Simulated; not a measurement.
## What CsYbCl3 (Pm-3m) distorts into

Which phase does CsYbCl3 (Pm-3m) fall into along its unstable mode, and how much energy does it gain?

Method: DFT PBEsol+U, scalar-relativistic, plane waves, PAW.

## Step 1: The structure

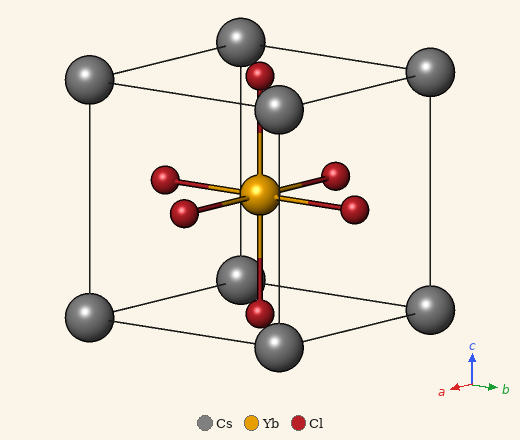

The cell as given, from a free direction (caesium grey, ytterbium orange, chlorine red). Some periodic images of atoms are drawn too.

## Step 2: The dispersion

The cell comes from relaxations at this level that are not shown. Stability and thermal properties need the whole zone. Linear response on a 2×2×2 q mesh gives force constants as far as a supercell of that size would, and the tensors from the zone-centre run are typed in so that the long-range dipole term is interpolated apart.

input.yaml reads:

```yaml
crystal:
  lattice:
    - [5.3753260302, 0.0, 0.0]
    - [0.0, 5.3753260302, 0.0]
    - [0.0, 0.0, 5.3753260302]
  atoms:
    - { symbol: Cs, position: [0.0, 0.0, 0.0] }
    - { symbol: Yb, position: [0.5, 0.5, 0.5] }
    - { symbol: Cl, position: [0.5, 0.5, 0.0] }
    - { symbol: Cl, position: [0.5, 0.0, 0.5] }
    - { symbol: Cl, position: [0.0, 0.5, 0.5] }
kpoints:
  mp_grid: { grid: [4, 4, 4] }
hamiltonian:
  xc: pbesol
  hubbard: { sites: [{ species: Yb, l: f, u_eff: 6.0 }] }
scf:
  occupations: { method: fixed }
  convergence: { dr2_threshold: 1.0e-10 }
output:
  eigenvalues: true
phonons:
  method: dfpt
  qmesh: [2, 2, 2]
  temperatures: { t_max: 1000, t_step: 50 }
  qpath:
    path:
      - [[0.0, 0.0, 0.0], [0.0, 0.5, 0.0], [0.5, 0.5, 0.0], [0.0, 0.0, 0.0], [0.5, 0.5, 0.5], [0.0, 0.5, 0.0]]
      - [[0.5, 0.5, 0.5], [0.5, 0.5, 0.0]]
    npoints: 10
  non_analytic_term:
    high_frequency_dielectric_tensor: [[3.014, 0.0, 0.0], [0.0, 3.014, 0.0], [0.0, 0.0, 3.014]]
    born_effective_charges:
      - { species: Cs, tensor: [[1.3433, 0.0, 0.0], [0.0, 1.3433, 0.0], [0.0, 0.0, 1.3433]] }
      - { species: Yb, tensor: [[2.4554, 0.0, 0.0], [0.0, 2.4554, 0.0], [0.0, 0.0, 2.4554]] }
      - { species: Cl, tensor: [[-0.9166, 0.0, 0.0], [0.0, -0.9166, 0.0], [0.0, 0.0, -1.9655]] }
      - { species: Cl, tensor: [[-0.9166, 0.0, 0.0], [0.0, -1.9655, 0.0], [0.0, 0.0, -0.9166]] }
      - { species: Cl, tensor: [[-1.9655, 0.0, 0.0], [0.0, -0.9166, 0.0], [0.0, 0.0, -0.9166]] }
    source: "zone-centre run at this cell"
```

Command:

```sh
> dft run input.yaml --threads 8 --pin off --max-ram 14336MiB --backend cpu --events-out ev --progress --plain --runs-dir out
```

Numbers of over 12 decimals in the logs are rounded to 6 here.

Log:

```text
Cs: projections on atomic orbitals take those of the free atom [Kr 4d10] 5s2 5p6 6s1, of charge +0.00 (hamiltonian.pseudopotentials.projection_atoms); the dataset's partial waves leave at most 8.5e-6 of an orbital's norm unspanned inside its sphere
Yb: projections on atomic orbitals take those of the free atom [Kr 4d10] 4f14 5s2 5p6 5d0 6s2, of charge +0.00 (hamiltonian.pseudopotentials.projection_atoms); the dataset's partial waves leave at most 1.5e-4 of an orbital's norm unspanned inside its sphere
Cl: projections on atomic orbitals take those of the free atom [Ne] 3s2 3p5, of charge +0.00 (hamiltonian.pseudopotentials.projection_atoms); the dataset's partial waves leave at most 2.1e-7 of an orbital's norm unspanned inside its sphere
Engine: dft, x86_64-unknown-linux-gnu
Pseudopotentials: kind: paw
Pseudopotential: Cs, paw, valence charge 9, recommended cutoff 420 eV (normal), Cs.paw
Pseudopotential: Yb, paw, valence charge 24, recommended cutoff 420 eV (normal), Yb.paw
Pseudopotential: Cl, paw, valence charge 7, recommended cutoff 420 eV (normal), Cl.paw
Functional definition: PBEsol
  exchange = pbesol_x
  correlation = pbesol_c
Crystal: 5 atoms, lattice volume = 155.315 Å³
Basis set: ecut = 420 eV, 2969 PW (Γ), exchange–correlation on 72×72×72 points (8 copies of the dense FFT grid, shifted against one another)
Bands: 33, of which v1, the nominal top of the filled ones, is band 27 counted from 1 (26 counted from 0)
Symmetry: 48 space group operations
k-points: 10 of 64
Non-local potential: Cs, projectors of the file, l = 0: 3, l = 1: 2, l = 2: 2, l = 3: 2
Non-local potential: Yb, projectors of the file, l = 0: 3, l = 1: 2, l = 2: 2, l = 3: 3
Non-local potential: Cl, projectors of the file, l = 0: 2, l = 1: 2, l = 2: 2
PAW form: soft (Blöchl's): semilocal exchange-correlation on the pseudo side does not see the compensation charge
PAW frozen core: Cs, regenerated for the run's functional, and the local potential with it (the file was generated under x = pbe(κ = 0.804, μ = 0.219515), c = pbe(β = 0.066725))
PAW frozen core: Yb, regenerated for the run's functional, and the local potential with it (the file was generated under x = pbe(κ = 0.804, μ = 0.219515), c = pbe(β = 0.066725))
PAW frozen core: Cl, regenerated for the run's functional, and the local potential with it (the file was generated under x = pbe(κ = 0.804, μ = 0.219515), c = pbe(β = 0.066725))
PAW one-centre angular grid: Cs, 194 points (default); XC on 64 Gauss nodes
PAW one-centre angular grid: Yb, 590 points (default); XC on 64 Gauss nodes
PAW one-centre angular grid: Cl, 110 points (default); XC on 64 Gauss nodes
Initial density: superposition of atomic densities (chi_scale 0.1, normalization cell, long waves kept (reshape's long-wave potential 0.00 eV rms))
Initial wavefunctions: pseudopotential atomic-orbital guess
Functional: x = pbesol(κ = 0.804, μ = 0.123457), c = pbesol(β = 0.046)
SCF iter   1: F=—  HF=-22457.016523 eV  |F-HF|=—  |Δ(HF+E_count)|=         —  Δρ=4.07e-2  dr2=3.50e0  ethr=3.10e-3  ⟨swp⟩=5.9  Hψ=1141  notcnv=0  defer=31
preconditioner: auto → Resta (q_TF=auto, 2.288 Å⁻¹)  ε∞=4.2  [insulator: Δε(μ)=3.965 eV  Ē_g=11.796 eV  n_scr=26 (ndim 8)  ℏωp=21.1 eV  f_vac=0.015  ε∞_Penn≈4.2]
SCF iter   2: F=—  HF=-22456.276925 eV  |F-HF|=—  |Δ(HF+E_count)|=   7.40e-1  Δρ=1.68e-2  dr2=7.92e-1  ethr=3.10e-3  ⟨swp⟩=3.3  Hψ=819  notcnv=0  defer=27
SCF iter   3: F=—  HF=-22455.909379 eV  |F-HF|=—  |Δ(HF+E_count)|=   3.68e-1  Δρ=1.64e-2  dr2=6.38e-1  ethr=1.47e-3  ⟨swp⟩=3.5  Hψ=806  notcnv=0  defer=33
SCF iter   4: F=—  HF=-22455.689410 eV  |F-HF|=—  |Δ(HF+E_count)|=   2.20e-1  Δρ=6.92e-3  dr2=1.59e-1  ethr=1.18e-3  ⟨swp⟩=2.7  Hψ=535  notcnv=0  defer=35
SCF iter   5: F=—  HF=-22455.638016 eV  |F-HF|=—  |Δ(HF+E_count)|=   5.14e-2  Δρ=1.51e-3  dr2=9.01e-3  ethr=2.94e-4  ⟨swp⟩=3.6  Hψ=728  notcnv=0  defer=37
SCF iter   6: F=—  HF=-22455.637267 eV  |F-HF|=—  |Δ(HF+E_count)|=   7.49e-4  Δρ=7.93e-4  dr2=1.05e-3  ethr=1.67e-5  ⟨swp⟩=3.5  Hψ=684  notcnv=0  defer=35
SCF iter   7: F=—  HF=-22455.637078 eV  |F-HF|=—  |Δ(HF+E_count)|=   1.89e-4  Δρ=1.52e-4  dr2=4.29e-5  ethr=1.94e-6  ⟨swp⟩=2.4  Hψ=606  notcnv=0  defer=37
SCF iter   8: F=—  HF=-22455.637089 eV  |F-HF|=—  |Δ(HF+E_count)|=   1.12e-5  Δρ=2.63e-5  dr2=9.16e-7  ethr=7.94e-8  ⟨swp⟩=2.0  Hψ=561  notcnv=0  defer=35
SCF iter   9: F=—  HF=-22455.637090 eV  |F-HF|=—  |Δ(HF+E_count)|=   8.50e-7  Δρ=5.59e-6  dr2=5.56e-8  ethr=1.70e-9  ⟨swp⟩=2.0  Hψ=581  notcnv=0  defer=30
SCF iter  10: F=—  HF=-22455.637090 eV  |F-HF|=—  |Δ(HF+E_count)|=   7.26e-8  Δρ=1.81e-6  dr2=4.79e-9  ethr=1.03e-10  ⟨swp⟩=2.0  Hψ=570  notcnv=0  defer=30
SCF iter  11: F=—  HF=-22455.637090 eV  |F-HF|=—  |Δ(HF+E_count)|=   3.06e-9  Δρ=5.74e-7  dr2=5.61e-10  ethr=8.87e-12  ⟨swp⟩=2.0  Hψ=552  notcnv=0  defer=30
SCF iter  12: F=-22455.637090 eV  HF=-22455.637090 eV  |F-HF|=1.09e-11  |Δ(HF+E_count)|=  1.02e-10  Δρ=7.02e-8  dr2=1.30e-11  ethr=1.00e-12  ⟨swp⟩=16.6  Hψ=2763  notcnv=0
SCF 1 converged in 12 iterations: F = -22455.637090 eV  dr2 = 1.30e-11
  greatest PAW one-centre occupation: 0.996 electrons in one spin orbital (limit 2), on the Yb atom at site 1 (counted from 0), in its partial waves of l = 0
NSCF: frozen V_eff on 10 k-points
NSCF: frozen V_eff on 10 k-points
DFPT response loops at q = (0, 0, 0) (fractional): preconditioner auto → Resta (q_TF=auto, 2.288 Å⁻¹)  ε∞=4.4 (no band partly filled); β = 1.00, the filter's whole step (`scf.mixing.beta` (0.50) is not read by the response loops at its default; to damp them type it under 1.00, their step now; it binds the ground state too); Anderson in place of MSR1; while a model of the screening serves, it and β = 1 on shorter waves in the place of filter and β
NSCF: frozen V_eff on 36 k-points
DFPT response loops at q = (0, 0, -0.5) (fractional): mixed as the last ones told, above
NSCF: frozen V_eff on 36 k-points
DFPT response loops at q = (0, -0.5, -0.5) (fractional): mixed as the last ones told, above
NSCF: frozen V_eff on 20 k-points
DFPT response loops at q = (-0.5, -0.5, -0.5) (fractional): mixed as the last ones told, above
SCF converged after 12 iterations
Free energy (F): -22455.637090 eV
Harris-Foulkes:  -22455.637090 eV  (|F-HF|=1.09e-11)
Internal energy: -22455.637090 eV  (E = F + TS)
E sigma→0 (E₀):  -22455.637090 eV
Fermi energy:    5.240840 eV
--- Per-component energies (eV) ---
  E_band       = -182.336720
  E_kinetic    = 979.758409
  E_local      = -9086.878009  (includes V_loc(G=0)·N_el)
  E_nonlocal   = 688.353472
  E_hartree    = 3942.918070
  E_xc         = -652.769720
  E_vxc        = -693.197345  (∫ρ·V_xc dr)
  E_hubbard    = 0.075247  (on-site DFT+U / exact-exchange correction)
  E_vhub       = -41.774091  (the Hubbard potential's part of the band-sum identity)
  E_paw        = -14155.266405  (= ΣΔE_a)
  E_vpaw       = 85.564083  (= ΣTr[D̂ρ^β])
  E_aug_tail   = 0.000280  (compensation charges beyond the density's cutoff)
  E_ewald      = -4173.337084
  E_core_change = 1.508650  (= ΣΔE_core)
  E_smearing   = -0.000000  (= −TS)
  E_closure    = 0.000000  (closes the sum)
  Σ components = -22455.637090   (vs F -22455.637090, Δ=0.00e0)
--- Band table (eV; the first three rows and the last of 10) ---
  k-point 0: bands = [... 23 lower, 5.0878, 5.2408, 5.2408, 5.2408, 8.3157, 8.7887, 8.7887, 8.7887, ... 2 higher]
  k-point 1: bands = [... 23 lower, 5.0873, 5.1293, 5.2103, 5.2103, 8.9499, 9.0454, 9.4843, 9.4843, ... 2 higher]
  k-point 2: bands = [... 23 lower, 5.0705, 5.0871, 5.1958, 5.1958, 9.1604, 10.1010, 10.1076, 10.5608, ... 2 higher]
  k-point 9: bands = [... 23 lower, 4.9807, 4.9885, 4.9885, 4.9885, 9.9487, 9.9487, 9.9487, 10.5384, ... 2 higher]
Occupation matrices written to <dir>
--- Phonons (Γ-DFPT): 4 representative perturbations + reference (Σ response iterations 28) ---
  ASR residual: 1.120e-4 → 0.000e0 eV/Å²; symmetrization residual: 3.235e-8 eV/Å²
  ASR residual per site (eV/Å²): 1.07e-5 1.12e-4 3.88e-5 3.88e-5 3.88e-5
  Γ frequencies (cm⁻¹): 0.00 0.00 0.00 35.71 35.71 35.71 57.86 57.86 57.86 74.73 74.73 74.73 235.18 235.18 235.18
--- Phonons (arbitrary-q DFPT): 4 irreducible q on the 2×2×2 mesh ---
  q = [0.0000, 0.0000, 0.0000] (star 1, of the zone-centre solve; hermiticity 1.03e-8, symmetrization 1.69e-11): -0.00 -0.00 0.00 35.71 35.71 35.71 57.86 57.86 57.86 74.73 74.73 74.73 235.18 235.18 235.18
  q = [0.0000, 0.0000, -0.5000] (star 3, 9 solved perturbations in 126 linear systems a pass and spin channel, the states on 18 of 64 k-point pairs; hermiticity 7.10e-9, symmetrization 3.32e-11): 29.89 29.89 32.86 32.86 50.61 64.20 70.33 70.33 71.98 71.98 84.91 124.71 234.57 234.57 259.94
  q = [0.0000, -0.5000, -0.5000] (star 3, 9 solved perturbations in 126 linear systems a pass and spin channel, the states on 18 of 64 k-point pairs; hermiticity 1.73e-8, symmetrization 1.83e-11): -27.26 29.85 34.07 34.07 47.73 71.26 71.26 73.43 73.43 113.58 114.40 114.40 230.39 233.90 269.72
  q = [-0.5000, -0.5000, -0.5000] (star 1, 4 solved perturbations in 53 linear systems a pass and spin channel, the states on 10 of 64 k-point pairs; hermiticity 1.40e-8, symmetrization 1.91e-11): -30.08 -30.08 -30.08 34.07 34.07 34.07 105.43 105.43 105.43 110.93 110.93 110.93 229.76 229.76 276.30
  sum rule: each row above includes the acoustic sum rule's correction from the zone centre's row sums; it moved no ω² by more than (0.55 cm⁻¹)²
  mesh force constants: q→R imaginary residual 4.47e-18; ASR residual 1.120e-4 → 0.000e0 eV/Å²; symmetrization residual 1.066e-14 eV/Å²
  interpolated dispersion: 63 rows × 15 modes
  density of states and harmonic sums: on the 12×12×12 q-mesh, interpolated from the force constants of a 2×2×2 supercell (with the dipole–dipole term of supplied tensors)
  largest difference from the sums on the solved wave vectors: F 2.52e-1 eV, S 3.28e-4 and C_V 7.58e-5 eV/K
  zero-point energy: 0.091774 eV/cell   skipped modes (ω ≤ 0): 36, of them read as no rigid motion or as one in doubt: 33 (2.431e-1 modes/cell left out, lowest -30.08 cm⁻¹)   left out of the sums: 1.63e-2 of the cell's modes: C_V's classical limit lies that fraction below 3 k_B per atom; for a crystal, a wire or a layer, F and S can be off by more, and a phonons.interpolated_qmesh denser along its periods is the remedy for the sampling
```

The job ended after 40 s (8 threads of Intel Xeon Platinum 8559C (Emerald Rapids), shared host; peak memory 2.5 GiB; 4.2 min of CPU time).

The column dr2 measures how far the density is from self-consistency, as an energy; F and HF (Harris–Foulkes) agree once it is small.

A gap read on the k-mesh alone can miss the band edges.

Numbers from this step:

```yaml
gap_on_the_k_mesh: 3.075 eV
volume_per_atom: 31.06 Å³
sum_rule_residual_before_enforcement: 1.12e-4 eV/Å²
lowest_frequency_on_the_path: -30.08 cm⁻¹
point_group: m-3m
highest_frequency_on_the_path_or_at_a_solved_wavevector: 276.3 cm⁻¹
highest_optical_mode_at_the_zone_centre_no_lo_to_term: 235.2 cm⁻¹
lowest_optical_zone_centre_mode: 35.71 cm⁻¹
lowest_mode_on_the_q_mesh_acoustic_modes_at_gamma_apart: -30.08 cm⁻¹
```

Frequencies (cm⁻¹) solved at each irreducible wavevector; negative means imaginary. Frequencies by wavevector, by row:

```
q in reciprocal lattice units  star  mode 1  mode 2  mode 3  mode 4  mode 13  mode 14  mode 15
                        0 0 0     1       0       0       0    35.7    235.2    235.2    235.2
                     0 0 -0.5     3    29.9    29.9    32.9    32.9    234.6    234.6    259.9
                  0 -0.5 -0.5     3   -27.3    29.9    34.1    34.1    230.4    233.9    269.7
               -0.5 -0.5 -0.5     1   -30.1   -30.1   -30.1    34.1    229.8    229.8    276.3
```

Interpolated from a 2×2×2 q mesh, with the LO-TO term (at Γ the limit along the path; where Γ stands inside the path, tables give the limit on arrival). Phonon branches along the path, in cm⁻¹:

```
    point  branch 1  branch 2  branch 3  branch 4  branch 12  branch 13  branch 14  branch 15
        Γ         0         0         0        36        110        235        235        264
        X        30        30        33        33        125        235        235        260
        M       -27        30        34        34        114        230        234        270
        Γ         0         0         0        36        110        235        235        264
        R       -30       -30       -30        34        111        230        230        276
        X        30        30        33        33        125        235        235        260
jump to R       -30       -30       -30        34        111        230        230        276
        M       -27        30        34        34        114        230        234        270
```

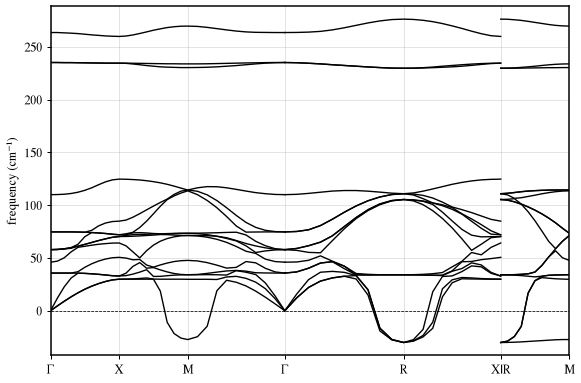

Phonon branches along the path.

Symmetry leaves 4 wavevectors to solve. The lowest mode among them, the acoustic zeros apart, lies at q = (-0.5, -0.5, -0.5) and is imaginary, 30.1i cm⁻¹, so the energy falls along it.

## Step 3: The mode frozen in, largest atomic shift 0 Å

The mode followed lies at q = (-0.5, -0.5, -0.5) with frequency 30.1i cm⁻¹ and is 3-fold degenerate, the softest among the wavevectors solved. At small amplitude the distorted cell has space group no. 74 by a symmetry search on the positions. The undistorted cell that holds it gives the zero of energy on the same k mesh.

System of this step: CsYbCl3. Symmetry: Pm-3m, No. 221, cubic system. The conventional cell has a = 5.375 Å, b = 5.375 Å, c = 5.375 Å, α = 90.00°, β = 90.00°, γ = 90.00°. Nearest to Cs lie 12 Cl at 3.80 Å. Nearest to Yb lie 6 Cl at 2.69 Å. Nearest to Cl lie 2 Yb at 2.69 Å and 4 Cs at 3.80 Å. Farther neighbours and most contacts between anions are not listed.

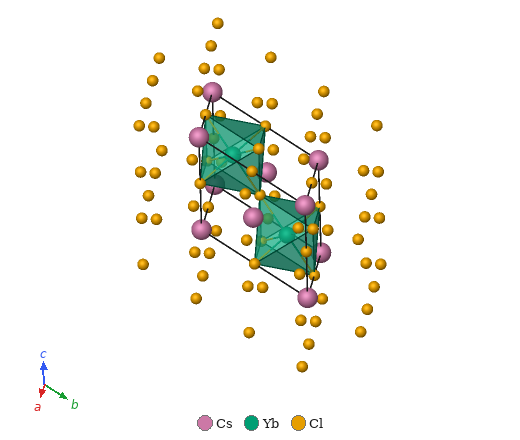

The cell of this step (caesium pink, ytterbium teal, chlorine orange). Some periodic images of atoms are drawn too.

input.yaml reads:

```yaml
crystal:
  lattice:
    - [5.3753260302, 5.3753260302, 0.0]
    - [5.3753260302, 0.0, 5.3753260302]
    - [5.3753260302, 0.0, -5.3753260302]
  atoms:
    - { symbol: Cs, position: [0.0, 0.5, 0.5] }
    - { symbol: Cs, position: [0.0, 0.0, 1.0] }
    - { symbol: Yb, position: [0.5, 0.25, 0.75] }
    - { symbol: Yb, position: [0.5, 0.75, 0.25] }
    - { symbol: Cl, position: [0.5, 0.5, 0.5] }
    - { symbol: Cl, position: [0.5, 0.0, 0.0] }
    - { symbol: Cl, position: [0.0, 0.0, 0.5] }
    - { symbol: Cl, position: [0.0, 0.5, 0.0] }
    - { symbol: Cl, position: [0.5, 0.5, 0.0] }
    - { symbol: Cl, position: [0.5, 0.0, 0.5] }
kpoints:
  mp_grid: { grid: [4, 4, 4] }
hamiltonian:
  xc: pbesol
  hubbard: { sites: [{ species: Yb, l: f, u_eff: 6.0 }] }
scf:
  occupations: { method: gaussian, width: 0.02 }
output:
  forces: true
  stress: true
  eigenvalues: true
```

Log:

```text
[...]
Crystal: 10 atoms, lattice volume = 310.631 Å³
Basis set: ecut = 420 eV, 5985 PW (Γ), exchange–correlation on 108×108×108 points (8 copies of the dense FFT grid, shifted against one another)
Bands: 65, of which v1, the nominal top of the filled ones, is band 54 counted from 1 (53 counted from 0)
Symmetry: 96 space group operations
[...]
k-points: 8 of 64
[...]
k-point 0: bands = [... 50 lower, 5.0879, 5.2410, 5.2410, 5.2410, 8.3158, 8.7889, 8.7889, 8.7889, ... 7 higher]
  k-point 1: bands = [... 50 lower, 5.0759, 5.1594, 5.1899, 5.1899, 8.8907, 9.1518, 9.1518, 9.2086, ... 7 higher]
  k-point 2: bands = [... 50 lower, 5.0956, 5.0956, 5.0956, 5.0956, 9.7164, 9.7164, 9.8713, 9.8713, ... 7 higher]
  k-point 7: bands = [... 50 lower, 5.1173, 5.1173, 5.1329, 5.1329, 9.7612, 9.7612, 10.4823, 10.4823, ... 7 higher]
Occupation matrices written to <dir>
[key lines of the parts left out:]
SCF converged after 9 iterations
Free energy (F): -44911.276248 eV
Fermi energy:    6.778462 eV
P = ⅓ Tr σ = -0.0010 GPa (-0.010 kbar)
```

The job ended after 1.9 s (8 threads; peak memory 1.2 GiB).

This step gave:

* pressure: -9.65e-4 GPa
* energy from the undistorted cell: 0 meV/atom

At this level the gap is 3.07 eV on the k-mesh of the self-consistent run, which can miss the band edges.

## Step 4: The mode frozen in, largest atomic shift 0.32 Å

The atoms are moved along the unstable eigenvector, the largest shift by 0.32 Å, with the cell fixed.

input.yaml, the sections that differ from step 3:

```yaml
crystal:
  lattice:
    - [5.3753260302, 5.3753260302, 0.0]
    - [5.3753260302, 0.0, 5.3753260302]
    - [5.3753260302, 0.0, -5.3753260302]
  atoms:
    - { symbol: Cs, position: [0.0, 0.5, 0.5] }
    - { symbol: Cs, position: [0.0, 0.0, 1.0] }
    - { symbol: Yb, position: [0.5, 0.25, 0.75] }
    - { symbol: Yb, position: [0.5, 0.75, 0.25] }
    - { symbol: Cl, position: [0.4579050333, 0.5420949667, 0.5420949667] }
    - { symbol: Cl, position: [0.5420949667, -0.0420949667, -0.0420949667] }
    - { symbol: Cl, position: [0.0, 0.0210474833, 0.4789525167] }
    - { symbol: Cl, position: [0.0, 0.4789525167, 0.0210474833] }
    - { symbol: Cl, position: [0.5, 0.4789525167, 0.0210474833] }
    - { symbol: Cl, position: [0.5, 0.0210474833, 0.4789525167] }
# kpoints, hamiltonian, scf, output: as in step 3
```

Log:

```text
[...]
Crystal: 10 atoms, lattice volume = 310.631 Å³
Basis set: ecut = 420 eV, 5985 PW (Γ), exchange–correlation on 108×108×108 points (8 copies of the dense FFT grid, shifted against one another)
Bands: 65, of which v1, the nominal top of the filled ones, is band 54 counted from 1 (53 counted from 0)
Symmetry: 8 space group operations
[...]
k-points: 18 of 64
[...]
k-point 0: bands = [... 50 lower, 5.0335, 5.1785, 5.1790, 5.1845, 8.3044, 8.8141, 8.8456, 8.8775, ... 7 higher]
  k-point 1: bands = [... 50 lower, 5.0215, 5.1044, 5.1310, 5.1355, 8.8858, 9.1550, 9.2020, 9.2246, ... 7 higher]
  k-point 2: bands = [... 50 lower, 5.0397, 5.0418, 5.0442, 5.0462, 9.7162, 9.7241, 9.8404, 9.8462, ... 7 higher]
  k-point 17: bands = [... 50 lower, 5.0644, 5.0644, 5.0802, 5.0802, 9.7291, 9.7291, 10.2889, 10.2889, ... 7 higher]
Occupation matrices written to <dir>
[key lines of the parts left out:]
SCF converged after 9 iterations
Free energy (F): -44911.286432 eV
Fermi energy:    6.744422 eV
P = ⅓ Tr σ = -0.1035 GPa (-1.035 kbar)
```

Elapsed: 3.6 s, on 8 threads; peak memory 1.6 GiB.

This step gave:

| Property | Result |
| --- | --- |
| pressure | -0.1035 GPa |
| gap on the k-mesh | 3.120 eV |
| energy from the undistorted cell | -1.018 meV/atom |

The energy, extrapolated to zero smearing, is -1.02 meV/atom against the undistorted cell.

The run ends at a pressure of -0.10 GPa, with forces up to 0.028 eV/Å.

[end of part 1 of 3]

[Logs are printed without paths, hosts, clocks, repeated set-up lines and the standing remarks that a program may print on its own settings, such as how far it seeks lower states.]

[Hosts, paths, dates, database ids (printed as entryN), source tags and the programs' standing remarks are cut or masked in the printed files.]
